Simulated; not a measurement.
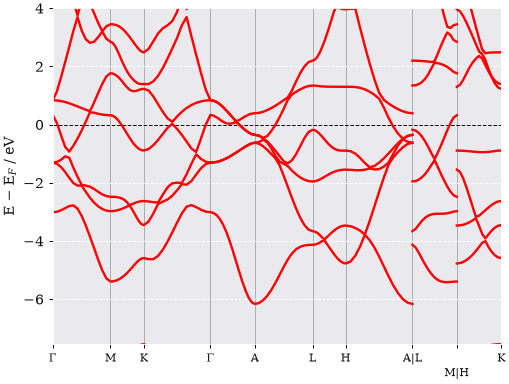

Band structure. Energies are counted from the Fermi level.

System: GeMo, space group P-6m2 (No. 187), 2 atoms in the cell.

```cif
data_structure
_symmetry_space_group_name_H-M 'P-6m2'
_symmetry_Int_Tables_number 187
_cell_length_a 3.2063
_cell_length_b 3.2063
_cell_length_c 3.6062
_cell_angle_alpha 90.000
_cell_angle_beta 90.000
_cell_angle_gamma 120.000
_cell_volume 32.11
loop_
_atom_site_label
_atom_site_type_symbol
_atom_site_symmetry_multiplicity
_atom_site_Wyckoff_symbol
_atom_site_fract_x
_atom_site_fract_y
_atom_site_fract_z
_atom_site_occupancy
Ge1 Ge 1 f 0.66667 0.33333 0.50000 1
Mo1 Mo 1 a 0.00000 0.00000 0.00000 1
```

Level of theory: DFT PBE, scalar-relativistic, plane waves, PAW, no spin polarisation, 18×18×16 k mesh, Gaussian smearing of 0.1 eV.

Question: Is there a gap at the Fermi level?

Answer: A metal: 2 bands cross the Fermi level along this path.

Question: By band count a gap could open at this filling. What closes it?

Answer: The last band that the electron count would fill rises to 0.42 eV above the Fermi level between Γ and M, leaving holes there, and the next band dips to 0.48 eV below it between H and A, holding electrons: an overlap of 0.91 eV.

Question: On which lines of the path do bands cross the Fermi level?

Answer: Bands cross the Fermi level on Γ–M, M–K, K–Γ, Γ–A, A–L, H–A and L–M, and not on L–H and H–K.

The structure is an invented one, so it need not be a known or stable phase.

The PBE single point behind this (2 atoms in its input) took 27 s of wall time on one thread of AMD EPYC 9R45 (Zen 5), with a peak memory of 0.57 GiB. Launch command: `dft run input.yaml --threads 1 --pin off --max-ram 2560MiB --backend cpu --events-out ev --progress --plain --runs-dir out`. The host was shared, so the time is rough. The program was a development build.
